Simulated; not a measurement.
Run report: AgI, single-point calculation

AgI (2 atoms in the cell), computed with DFT, LDA, all-electron LAPW, scalar-relativistic; levels at fixed fractional wave vectors of a strained or displaced cell, no spin polarisation.

The structure derives from an entry of the Crystallography Open Database. It belongs to a series of runs on one base structure; here: film at in-plane strain -0.005. Figures and captions count atoms from 1; the log counts them from 0 in places.

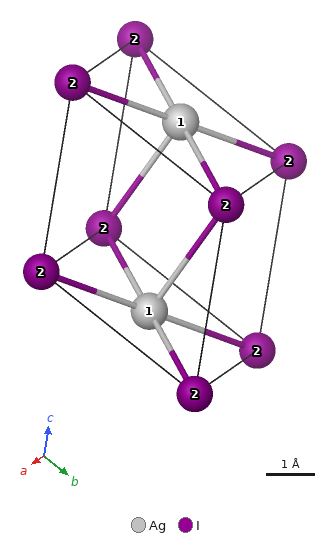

**Figure 1.** The structure (ball-and-stick view of the reduced cell, seen slightly off an axis; atoms are numbered from 1 in the order of the input). Near neighbours in the crystal (not all of them lie inside the picture): Ag has 6 I at 2.93 to 2.96 Å; I has 6 Ag at 2.93 to 2.96 Å.

## Input
```yaml
crystal:
  lattice:
    - [2.93498903442, 2.93498903442, 0.0]
    - [-2.93498903442, 2.93498903442, 0.0]
    - [0.0, 2.93498903442, 2.96187848247]
  atoms:
    - { symbol: Ag, position: [0.5, 0.5, 0.0] }
    - { symbol: I, position: [0.0, 0.0, 0.0] }
kpoints:
  mp_grid: { grid: [12, 12, 12] }
scf:
  occupations: { method: fixed }
  convergence: { dr2_threshold: 1.0e-10 }
hamiltonian:
  xc: lda
  pseudopotentials: { kind: all_electron, lapw: { basis_error: 0.0005 } }
output:
  forces: true
  stress: true
  eigenstates:
    kpoints:
      - [0.0, 0.0, 0.0]
      - [-0.5, 0.5, 0.0]
      - [-0.5, -0.5, -0.5]
      - [0.0, 0.0, -0.5]
      - [0.5, 0.0, 0.0]
      - [0.0, 0.5, 0.5]
      - [0.0, -0.5, 0.0]
      - [0.5, 0.0, 0.5]
  eigenvalues: true
```

Machine: 1 thread of Intel Xeon (Sapphire Rapids), 64 GiB of memory available, shared host.

Launch command:
```bash
dft run input.yaml --threads 1 --pin off --max-ram 3072MiB --backend cpu --events-out ev --progress --plain --runs-dir out
```

## The program's output
```
LAPW: plane waves up to 7.956 Å⁻¹, error target 5.0e-4 eV per atom; small_component_spin mean_spin; Ag in spheres of 1.488 Å, 19 of its electrons in bands, Dirac shells []; I in spheres of 1.447 Å, 25 of its electrons in bands, Dirac shells [] (how accurate: hamiltonian.pseudopotentials.lapw.basis_error, Limitations)
Engine: dft, x86_64-unknown-linux-gnu
Pseudopotentials: kind: all_electron
Pseudopotential: Ag, LAPW, valence charge 19, lapw/all_electron/scalar/gaussian/Ag, Koelling and Harmon's equation, gaussian nucleus
Pseudopotential: I, LAPW, valence charge 25, lapw/all_electron/scalar/gaussian/I, Koelling and Harmon's equation, gaussian nucleus
Functional definition: SPW92
  exchange = slater_x
  correlation = pw_c
davidson cushion auto → on  (no smearing: the cushion is to keep the highest requested band from converging to the state above it; pin scf.eigensolver.cushion to override)
Crystal: 2 atoms, lattice volume = 51.028 Å³
Basis set: ecut = 241.1443228940482 eV, 411 PW (Γ), exchange–correlation at level 2
Bands: 27, of which v1, the nominal top of the filled ones, is band 22 counted from 1 (21 counted from 0)
Symmetry: 16 space group operations
Space group: I4/mmm (ITA 139), of the structure as read, at distance tolerance 3.7e-5 Å
k-points: 163 of 1728
Non-local potential: Ag, projectors of the file, none
Non-local potential: I, projectors of the file, none
Initial density: superposition of atomic densities (chi_scale 0.1, normalization cell, long waves kept (reshape's long-wave potential 0.00 eV rms))
Initial wavefunctions: plane waves of lowest kinetic energy (no species holds an atomic orbital)
Functional: x = slater, c = lda
iter 1 solved again at ethr=2.26e-4 eV; its pass at ethr=1.00e-1 eV (dr2=9.95e-2 eV) is discarded
SCF iter   1: F=—  HF=-338009.386779 eV  |F-HF|=—  |Δ(HF+E_count)|=         —  Δρ=1.08e-2  dr2=1.00e-1  ethr=2.26e-4  ⟨swp⟩=3.0  Hψ=29552  notcnv=0
preconditioner: auto → none  [insulator: Δε(μ)=0.045 eV  Ē_g=10.544 eV  n_scr=14 (ndim 8)  ℏωp=22.1 eV  f_vac=0.043  ε∞_Penn≈5.4]
iter 2 solved again at ethr=1.87e-5 eV; its pass at ethr=2.26e-4 eV (dr2=8.24e-3 eV) is discarded
SCF iter   2: F=—  HF=-338009.315119 eV  |F-HF|=—  |Δ(HF+E_count)|=   7.17e-2  Δρ=3.50e-3  dr2=8.25e-3  ethr=1.87e-5  ⟨swp⟩=2.0  Hψ=24745  notcnv=0
SCF iter   3: F=—  HF=-338009.275402 eV  |F-HF|=—  |Δ(HF+E_count)|=   3.97e-2  Δρ=2.34e-3  dr2=2.23e-3  ethr=1.87e-5  ⟨swp⟩=3.0  Hψ=15253  notcnv=0
SCF iter   4: F=—  HF=-338009.274244 eV  |F-HF|=—  |Δ(HF+E_count)|=   1.16e-3  Δρ=4.75e-4  dr2=7.77e-5  ethr=5.06e-6  ⟨swp⟩=2.0  Hψ=13532  notcnv=0
SCF iter   5: F=—  HF=-338009.274238 eV  |F-HF|=—  |Δ(HF+E_count)|=   6.04e-6  Δρ=3.91e-5  dr2=9.43e-7  ethr=1.77e-7  ⟨swp⟩=2.7  Hψ=13706  notcnv=0
SCF iter   6: F=—  HF=-338009.274238 eV  |F-HF|=—  |Δ(HF+E_count)|=   4.03e-7  Δρ=3.45e-6  dr2=1.08e-8  ethr=2.14e-9  ⟨swp⟩=3.0  Hψ=13848  notcnv=0
SCF iter   7: F=—  HF=-338009.274238 eV  |F-HF|=—  |Δ(HF+E_count)|=   1.21e-8  Δρ=1.00e-6  dr2=3.64e-10  ethr=2.46e-11  ⟨swp⟩=3.0  Hψ=14029  notcnv=0
SCF iter   8: F=-338009.274238 eV  HF=-338009.274238 eV  |F-HF|=4.07e-10  |Δ(HF+E_count)|=   1.69e-9  Δρ=2.16e-7  dr2=1.65e-11  ethr=3.13e-12 (applied; sched 1.00e-12)  ⟨swp⟩=3.0  Hψ=13893  notcnv=0
SCF 1 converged in 8 iterations: F = -338009.274238 eV  dr2 = 1.65e-11
NSCF: frozen V_eff on 8 k-points
SCF converged after 8 iterations
Free energy (F): -338009.274238 eV
Harris-Foulkes:  -338009.274238 eV  (|F-HF|=4.07e-10)
Internal energy: -338009.274238 eV  (E = F + TS)
E sigma→0 (E₀):  -338009.274238 eV
Fermi energy:    12.849681 eV
--- Per-component energies (eV) ---
  E_band       = -1558.929173
  E_kinetic    = 355792.840810
  E_xc         = -8715.211382
  E_electrostatic = -685086.903666  (all electrons and nuclei)
  E_smearing   = -0.000000  (= −TS)
  E_closure    = 0.000000  (closes the sum)
  E_atoms      = -338003.237670  (free atoms, spherical and without spin; not in F)
  Σ components = -338009.274238   (vs F -338009.274238, Δ=0.00e0)
  Basis errors (estimates in eV, not in F): energy 1.7e-4 per atom: plane waves 1.6e-4 (8.6e-5 summed), levels above the bands 0.0e0, relativity 1.9e-9, radial functions 7.3e-6, core shells 2.1e-7; eigenvalues (radial functions only) 9.7e-7; not estimated: angular momenta, meshes, grids; target (lapw.basis_error) 5.0e-4; muffin-tin radii Ag 1.488 Å, I 1.447 Å
--- Forces (eV/Å), atoms counted from 1 ---
  atom   1  Ag     0.00000000     0.00000000     0.00000000
  atom   2  I      0.00000000     0.00000000     0.00000000
  max |Σ_I F_I| component: 1.38e-30 eV/Å
--- Stress (GPa, compression-positive) ---
        0.513130       0.000000       0.000000
        0.000000       0.513130       0.000000
        0.000000       0.000000       0.033495
  P = ⅓ Tr σ = 0.3533 GPa (3.533 kbar)
--- Band table (eV; the first three rows and the last of 163) ---
  k-point 0: bands = ["-162.0237", "-109.2185", "-109.2185", "-109.2147", "-78.0740", "-41.6642", "-41.6642", "-41.6603", "-32.3044", "-32.3008", "-32.2997", "-32.2974", "-32.2974", "-1.0140", "8.9805", "8.9918", "9.0169", "9.0415", "9.0415", "11.1254", "11.1254", "11.1642", "13.7128", "20.9102", "20.9394", "20.9394", "21.4760"]
  k-point 1: bands = ["-162.0237", "-109.2185", "-109.2185", "-109.2147", "-78.0739", "-41.6642", "-41.6642", "-41.6604", "-32.3044", "-32.3008", "-32.2996", "-32.2974", "-32.2974", "-0.9551", "8.7366", "8.9903", "8.9989", "9.0256", "9.0256", "10.9783", "11.0930", "11.0930", "14.4097", "20.1471", "20.4912", "20.7430", "20.7430"]
  k-point 2: bands = ["-162.0237", "-109.2185", "-109.2185", "-109.2147", "-78.0739", "-41.6643", "-41.6643", "-41.6607", "-32.3043", "-32.3009", "-32.2995", "-32.2972", "-32.2972", "-0.7940", "8.1885", "8.9499", "9.0007", "9.0007", "9.0170", "10.7856", "10.9723", "10.9723", "15.6865", "18.6301", "19.3767", "20.6623", "20.6623"]
  k-point 162: bands = ["-162.0237", "-109.2185", "-109.2185", "-109.2147", "-78.0739", "-41.6650", "-41.6650", "-41.6609", "-32.3045", "-32.2996", "-32.2991", "-32.2970", "-32.2970", "-0.0853", "7.9742", "8.2127", "8.2127", "9.4293", "9.5839", "9.7118", "9.7118", "10.3478", "15.8493", "18.5156", "19.6802", "19.6802", "24.4016"]
```

## Summary

- outcome: converged
- space group (tolerance 0.01 Å): I4/mmm (139)
- electrons in bands (core shells apart): 44
- free energy: −338009.2742 eV
- Fermi energy: 12.850 eV
- gap on the k-point mesh: 0.09 eV
- pressure: 0.35 GPa
- largest force (length of the vector): under 0.001 eV/Å
- wall time: 44 s
- peak memory: 0.74 GiB
